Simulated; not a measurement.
## CBrF3 (P2_1/c): G0W0 under other settings

Aim: change settings of a G0W0 run on CBrF3 (P2_1/c) and see what moves.

Program: an electronic-structure code. Level of theory: G0W0 on PBE, plane waves, PAW; PAW set soft_1. Results are calculated unless marked as measured.

**1. Starting point**

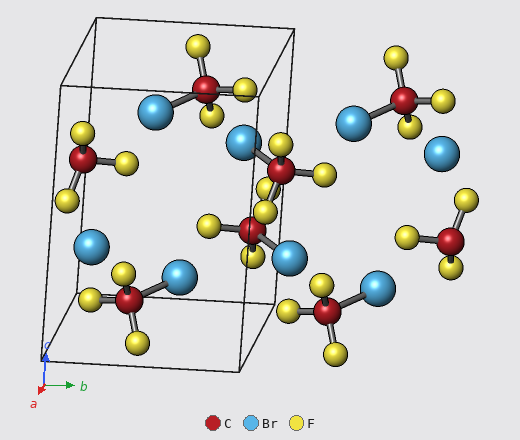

Start, viewed slightly off an axis; carbon red, bromine blue, fluorine yellow. 1×2×1 cells are drawn. Bonds to atoms that aren't drawn are left out.

Geometry: measured cell, ions relaxed with PBE. The runs that relaxed it are not among those shown.

**2. The base run: 2×2×2 mesh, 489 empty bands, screening to 72 eV, PAW set soft_1 files**

Now the one-shot GW correction: screening in the RPA, then the self-energy of the levels asked for. This step takes PAW set soft_1 files.

Input file input.yaml:

```yaml
crystal:
  lattice:
    - [7.9616, 0.0, 0.0]
    - [0.0, 5.8533, 0.0]
    - [-3.0148630402, 0.0, 7.5675568613]
  atoms:
    - { symbol: C, position: [0.8019228836, 0.1087765861, 0.6875466131] }
    - { symbol: C, position: [0.1980771164, 0.6087765861, 0.8124533869] }
    - { symbol: C, position: [0.1980771164, 0.8912234139, 0.3124533869] }
    - { symbol: C, position: [0.8019228836, 0.3912234139, 0.1875466131] }
    - { symbol: Br, position: [0.6476672577, 0.8868198133, 0.741661624] }
    - { symbol: Br, position: [0.3523327423, 0.3868198133, 0.758338376] }
    - { symbol: Br, position: [0.3523327423, 0.1131801867, 0.258338376] }
    - { symbol: Br, position: [0.6476672577, 0.6131801867, 0.241661624] }
    - { symbol: F, position: [0.9620068759, 0.121725103, 0.8217929354] }
    - { symbol: F, position: [0.0379931241, 0.621725103, 0.6782070646] }
    - { symbol: F, position: [0.0379931241, 0.878274897, 0.1782070646] }
    - { symbol: F, position: [0.9620068759, 0.378274897, 0.3217929354] }
    - { symbol: F, position: [0.7241975736, 0.3156138772, 0.6613413935] }
    - { symbol: F, position: [0.2758024264, 0.8156138772, 0.8386586065] }
    - { symbol: F, position: [0.2758024264, 0.6843861228, 0.3386586065] }
    - { symbol: F, position: [0.7241975736, 0.1843861228, 0.1613413935] }
    - { symbol: F, position: [0.8298667462, 0.0478050269, 0.5413839642] }
    - { symbol: F, position: [0.1701332538, 0.5478050269, 0.9586160358] }
    - { symbol: F, position: [0.1701332538, 0.9521949731, 0.4586160358] }
    - { symbol: F, position: [0.8298667462, 0.4521949731, 0.0413839642] }
kpoints:
  mp_grid: { grid: [2, 2, 2] }
hamiltonian:
  xc: pbe
  pseudopotentials: { kind: paw, paw: { folder: soft_1 } }
scf:
  occupations: { method: fixed }
gw:
  n_empty_bands: 489
  ecut_chi: 72
  qp_bands: [v4, c4]
  qp_kpoints: band_edges
  screening: { model: contour_deformation }
```

Command:

```
$ dft run input.yaml --threads 2 --pin off --max-ram 92160MiB --backend cuda --events-out ev --progress --plain --runs-dir out --devices 1 --max-vram 13GiB
```

Numbers of over 12 decimals in the logs are rounded to 6 here.

What it wrote:

```text
GPUs: using 1 of 1 available (devices: 1).
Engine: dft, x86_64-unknown-linux-gnu
Pseudopotentials: kind: paw
Pseudopotential: C, paw, valence charge 4, recommended cutoff 420 eV (normal), soft_1/C.paw
Pseudopotential: Br, paw, valence charge 7, recommended cutoff 420 eV (normal), soft_1/Br.paw
Pseudopotential: F, paw, valence charge 7, recommended cutoff 420 eV (normal), soft_1/F.paw
Functional definition: PBE
  parameter kappa = 0.804
  parameter beta = 0.066725
  exchange = pbe_x(kappa = kappa, mu = beta*pi^2/3)
  correlation = pbe_c(beta = beta)
device memory: the entry about to start is reckoned to put 3.4 GiB on a device that reports 52.3 GiB free (of which the cap on the GPU budget leaves the run 13.0 GiB)
GPU FFT provider: cuFFT
GPU libraries: cuBLAS 13.8.2, cuFFT 12.4.0, cuSOLVER 12.3.4
Crystal: 20 atoms, lattice volume = 352.661 Å³
Basis set: ecut = 420 eV, 6897 PW (Γ)
Bands: 84, of which v1, the nominal top of the filled ones, is band 64 counted from 1 (63 counted from 0)
Symmetry: 4 space group operations
Space group: P21/c (ITA 14), of the structure as read, at distance tolerance 7.1e-5 Å
k-points: 8
Non-local potential: C, projectors of the file, l = 0: 2, l = 1: 2, l = 2: 1
Non-local potential: Br, projectors of the file, l = 0: 2, l = 1: 2, l = 2: 2
Non-local potential: F, projectors of the file, l = 0: 2, l = 1: 2, l = 2: 1
PAW form: soft (Blöchl's): semilocal exchange-correlation on the pseudo side does not see the compensation charge
PAW one-centre angular grid: C, 110 points (default); XC on 64 Gauss nodes
PAW one-centre angular grid: Br, 110 points (default); XC on 64 Gauss nodes
PAW one-centre angular grid: F, 110 points (default); XC on 64 Gauss nodes
Initial density: superposition of atomic densities (chi_scale 0.1, normalization cell, long waves kept (reshape's long-wave potential 0.82 eV rms))
Initial wavefunctions: pseudopotential atomic-orbital guess
GPU buffer pool allocated for 129600 grid points (all kernels)
GPU transforms: local potential and band sums: pruned to the plane-wave sphere, on 54×40×60
Functional: x = pbe(κ = 0.804, μ = 0.219515), c = pbe(β = 0.066725)
SCF iter   1: F=—  HF=-21834.562592 eV  |F-HF|=—  |Δ(HF+E_count)|=         —  Δρ=6.67e-2  dr2=1.39e1  ethr=3.10e-3  ⟨swp⟩=5.0  Hψ=2449  notcnv=0  defer=135
preconditioner: auto → Resta (q_TF=auto, 2.304 Å⁻¹)  ε∞=2.7  [insulator: Δε(μ)=5.679 eV  Ē_g=16.985 eV  n_scr=66 (ndim 8)  ℏωp=22.4 eV  f_vac=0.154  ε∞_Penn≈2.7]
SCF iter   2: F=—  HF=-21830.787131 eV  |F-HF|=—  |Δ(HF+E_count)|=    3.78e0  Δρ=3.32e-2  dr2=2.42e0  ethr=3.10e-3  ⟨swp⟩=3.0  Hψ=1118  notcnv=0  defer=138
SCF iter   3: F=—  HF=-21830.146059 eV  |F-HF|=—  |Δ(HF+E_count)|=   6.41e-1  Δρ=9.45e-3  dr2=2.77e-1  ethr=1.89e-3  ⟨swp⟩=3.0  Hψ=1256  notcnv=0  defer=135
[...]
NSCF: frozen V_eff on 1 k-points
SCF converged after 10 iterations
Free energy (F): -21830.083603 eV
Harris-Foulkes:  -21830.083603 eV  (|F-HF|=1.51e-8)
Internal energy: -21830.083603 eV  (E = F + TS)
E sigma→0 (E₀):  -21830.083603 eV
Fermi energy:    0.045670 eV
--- Per-component energies (eV) ---
  E_band       = -1148.257008
  E_kinetic    = 3226.581745
  E_local      = -12182.180116  (includes V_loc(G=0)·N_el)
  E_nonlocal   = 1341.176571
  E_hartree    = 4609.763658
  E_xc         = -1883.806118
  E_vxc        = -1831.705231  (∫ρ·V_xc dr)
  E_paw        = -12110.559974  (= ΣΔE_a)
  E_vpaw       = -921.669358  (= ΣTr[D̂ρ^β])
  E_aug_tail   = 0.008404  (compensation charges beyond the density's cutoff)
  E_ewald      = -4831.067773
  E_smearing   = -0.000000  (= −TS)
  E_closure    = -0.000000  (closes the sum)
  Σ components = -21830.083603   (vs F -21830.083603, Δ=0.00e0)
--- Band table (eV; the first three rows and the last of 8) ---
  k-point 0: bands = [... 60 lower, -0.1494, -0.0673, -0.0209, -0.0039, 4.9618, 5.2394, 5.4456, 5.5727, ... 16 higher]
  k-point 1: bands = [... 60 lower, -0.1213, -0.1213, -0.0167, -0.0167, 5.0731, 5.0731, 5.5605, 5.5605, ... 16 higher]
  k-point 2: bands = [... 60 lower, -0.2823, -0.2823, 0.0290, 0.0290, 5.3272, 5.3272, 5.5062, 5.5062, ... 16 higher]
  k-point 7: bands = [... 60 lower, -0.2233, -0.2233, -0.0634, -0.0634, 5.2538, 5.2538, 5.4070, 5.4070, ... 16 higher]
--- G₀W₀: contour deformation, 5 samples at zero and on the imaginary axis and 0 off it, 8 q-points, 489 empty bands' worth ---
  eigenvalues of the whole cell's RPA ε∞ on this k-mesh (on a slab, of 1 + 4πα/V) = 1.9477, 2.1337, 2.1676; static W/v taken at q = 0 is 0.477988
  bands read: the sum over 553 bands ends inside a degenerate multiplet in 6 slots, whose members it reads at an even weight; the widest, k=1: bands 553 to 554 (counted from 1) at 1/2 each
  gw.qp_kpoints: band_edges: 8 of 8 stored k-points solved, in 1 pass; an edge of the gap read off the rows below is read off those points alone
    ik  band        ε_KS         Σx   Σc(E_QP)       V_xc       Z   E_QP_lin       E_QP  E_QP is
     0    61     -0.1494   -20.7593     2.4181   -16.3667  0.8281    -2.1653    -2.1239  root
     0    62     -0.0673   -20.5510     2.3317   -16.2772  0.8284    -2.0491    -2.0093  root
     0    63     -0.0209   -20.4329     2.3000   -16.1985  0.8290    -1.9943    -1.9552  root
     0    64     -0.0039   -20.7404     2.3392   -16.4640  0.8286    -1.9801    -1.9411  root
     0    65      4.9618   -10.1963    -3.1336   -15.5359  0.8415     7.2069     7.1677  root
     0    66      5.2394   -10.7965    -3.2172   -16.3153  0.8382     7.5869     7.5410  root
     0    67      5.4456   -10.7602    -3.2826   -16.2163  0.8429     7.6606     7.6191  root
     0    68      5.5727   -11.3782    -3.3440   -17.0967  0.8352     8.0022     7.9473  root
[...]
7    65      5.2538   -10.4724    -3.2222   -15.9416  0.8402     7.5443     7.5009  root
     7    66      5.2538   -10.4724    -3.2222   -15.9416  0.8402     7.5443     7.5009  root
     7    67      5.4070   -11.0222    -3.2718   -16.6250  0.8370     7.7875     7.7380  root
     7    68      5.4070   -11.0222    -3.2718   -16.6250  0.8370     7.7875     7.7380  root
```

Wall time 23 s (1 × NVIDIA H100 80GB HBM3 (shared by 6 runs) with 2 threads of AMD EPYC 7R13 (Zen 3), shared host); peak memory 2 GiB.

In the SCF lines HF is the Harris–Foulkes energy and dr2 the Hartree energy of the density residual, in eV; the loop may stop once dr2 is under the threshold and the program's other checks hold. Hψ counts applications of the Hamiltonian.

Numbers from this step:

* bands summed: 553
* RPA ε∞ on this mesh (eigenvalues): 1.948, 2.134, 2.168
* plane waves in the screening matrix: 483
* q-points in the mesh: 8
* G0W0 gap on the mesh: 9.050 eV
* k of the valence top: -0.5, -0.5, 0
* k of the conduction bottom: 0, 0, 0
* starting gap on the mesh: 4.916 eV
* Z at the valence top: 0.8292
* Z at the conduction bottom: 0.8415
* least direct G0W0 gap on the computed points: 9.109 eV

The gap on the mesh goes from 4.92 eV to 9.05 eV, a correction of +4.13 eV. Between the two edge states, bare exchange in place of the xc potential would open the gap by 9.58 eV, and correlation takes back 5.44 eV.

**3. Variant: norm-conserving files, smooth pair densities**

This step: G0W0 on PBE, plane waves, norm-conserving pseudopotentials.

Edit input.yaml of step 2 so:

```diff
@@ -30,3 +30,3 @@
   xc: pbe
-  pseudopotentials: { kind: paw, paw: { folder: soft_1 } }
+  pseudopotentials: { kind: nc }
 scf:
@@ -34,4 +34,4 @@
 gw:
-  n_empty_bands: 489
-  ecut_chi: 72
+  n_empty_bands: 573
+  ecut_chi: 80
   qp_bands: [v4, c4]
@@ -39 +39,2 @@
   screening: { model: contour_deformation }
+  pair_densities: pseudo
```

What it wrote:

```text
GPUs: using 1 of 1 available (devices: 1).
[...]
GPU FFT provider: cuFFT
GPU libraries: cuBLAS 13.8.2, cuFFT 12.4.0, cuSOLVER 12.3.4
Crystal: 20 atoms, lattice volume = 352.661 Å³
Basis set: ecut = 1320 eV, 38407 PW (Γ)
Bands: 84, of which v1, the nominal top of the filled ones, is band 64 counted from 1 (63 counted from 0)
Symmetry: 4 space group operations
[...]
k-points: 8
[...]
GPU buffer pool allocated for 691200 grid points (all kernels)
[...]
SCF iter   1: F=—  HF=-10988.738646 eV  |F-HF|=—  |Δ(HF+E_count)|=         —  Δρ=7.44e-2  dr2=1.46e1  ethr=3.10e-3  ⟨swp⟩=5.0  Hψ=2859  notcnv=0  defer=133
[...]
SCF iter  10: F=-10983.642403 eV  HF=-10983.642402 eV  |F-HF|=4.02e-8  |Δ(HF+E_count)|=   5.07e-7  Δρ=2.75e-6  dr2=3.81e-8  ethr=7.81e-11  ⟨swp⟩=16.6  Hψ=4264  notcnv=0
SCF 1 converged in 10 iterations: F = -10983.642403 eV  dr2 = 3.81e-8
[...]
NSCF: frozen V_eff on 8 k-points
[...]
G₀W₀ screening: q 1/8
[... further progress lines ...]
[...]
SCF converged after 10 iterations
Free energy (F): -10983.642403 eV
[...]
Internal energy: -10983.642403 eV  (E = F + TS)
E sigma→0 (E₀):  -10983.642403 eV
Fermi energy:    0.048048 eV
[...]
--- Band table (eV; the first three rows and the last of 8) ---
  k-point 0: bands = [... 60 lower, -0.1469, -0.0653, -0.0192, -0.0016, 4.9596, 5.2374, 5.4422, 5.5709, ... 16 higher]
  k-point 1: bands = [... 60 lower, -0.1187, -0.1187, -0.0145, -0.0145, 5.0710, 5.0710, 5.5581, 5.5581, ... 16 higher]
  k-point 2: bands = [... 60 lower, -0.2793, -0.2793, 0.0310, 0.0310, 5.3248, 5.3248, 5.5039, 5.5039, ... 16 higher]
  k-point 7: bands = [... 60 lower, -0.2208, -0.2208, -0.0614, -0.0614, 5.2510, 5.2510, 5.4046, 5.4046, ... 16 higher]
[...]
0    61     -0.1469   -17.9854     2.3364   -13.6062  0.8260    -2.2343    -2.1897  root
     0    62     -0.0653   -17.6799     2.2448   -13.4160  0.8262    -2.1276    -2.0843  root
     0    63     -0.0192   -17.5292     2.2100   -13.3044  0.8269    -2.0766    -2.0340  root
     0    64     -0.0016   -17.8506     2.2533   -13.5847  0.8265    -2.0564    -2.0141  root
     0    65      4.9596    -8.1429    -3.1902   -13.4195  0.8389     7.0802     7.0459  root
     0    66      5.2374    -8.5501    -3.2764   -13.9996  0.8355     7.4506     7.4105  root
     0    67      5.4422    -8.2788    -3.3375   -13.6317  0.8404     7.4925     7.4576  root
     0    68      5.5709    -8.8670    -3.4061   -14.5031  0.8324     7.8482     7.8009  root
[...]
7    65      5.2510    -8.2531    -3.2809   -13.6513  0.8376     7.4062     7.3683  root
     7    66      5.2510    -8.2531    -3.2809   -13.6513  0.8376     7.4062     7.3683  root
     7    67      5.4046    -8.6462    -3.3329   -14.1745  0.8343     7.6430     7.6000  root
     7    68      5.4046    -8.6462    -3.3329   -14.1745  0.8343     7.6430     7.6000  root
```

It took 57 s on 1 × NVIDIA H100 80GB HBM3 (shared by 6 runs) with 2 threads; peak memory 5.7 GiB; 86 s of CPU time.

The G0W0 gap on the mesh is 9.006 eV.

Against the base:

```
              setting            base          variant
                files  PAW set soft_1  norm-conserving
          empty bands             489              573
screening cutoff (eV)              72               80
       pair densities               -           pseudo
```

```
                                    quantity  variant   base
                    starting gap on the mesh    4.912  4.916
                        G0W0 gap on the mesh    9.006  9.050
least direct G0W0 gap on the computed points    9.060  9.109
                        Z at the valence top    0.827  0.829
                  Z at the conduction bottom    0.839  0.841
```

**4. Summary of results**

| Property | Result |
| --- | --- |
| base | 9.05 eV, 23 s |
| norm-conserving files, smooth pair densities | 9.01 eV, 57 s |

In words: Norm-conserving files, smooth pair densities: the gap moves by −0.04 eV and the time by a factor of 2.5 (the plane-wave cutoff goes from 420 to 1320 eV). The variant differs from the base in files, empty bands, screening cutoff and pair densities together, so the change can't be laid to one of them. All runs here use a coarse mesh and modest cutoffs; they test settings and are not final values. The 2×2×2 mesh is coarse for this cell (its supercell is 12 Å along the shortest edge). The RPA ε∞ on it, from the PBE start, is 1.95, 2.13 and 2.17; such meshes misread the long-range screening, most where the gap is narrow. The many-body steps are scalar-relativistic: spin-orbit coupling is not in them.

[Paths, hosts, dates, memory and timing lines, banners, echoed tables and standing remarks are left out of the program output.]

[Logs are printed without paths, hosts, clocks, repeated set-up lines and the standing remarks that a program may print on its own settings, such as how far it seeks lower states.]

[Runs of the session that timed out or met a known fault of the program may be left out.]

[Cells called generated may have been cut or substituted from an entry of the Crystallography Open Database or the Materials Project.]

[Hosts, paths, dates, database ids (printed as entryN), source tags and the programs' standing remarks are cut or masked in the printed files.]
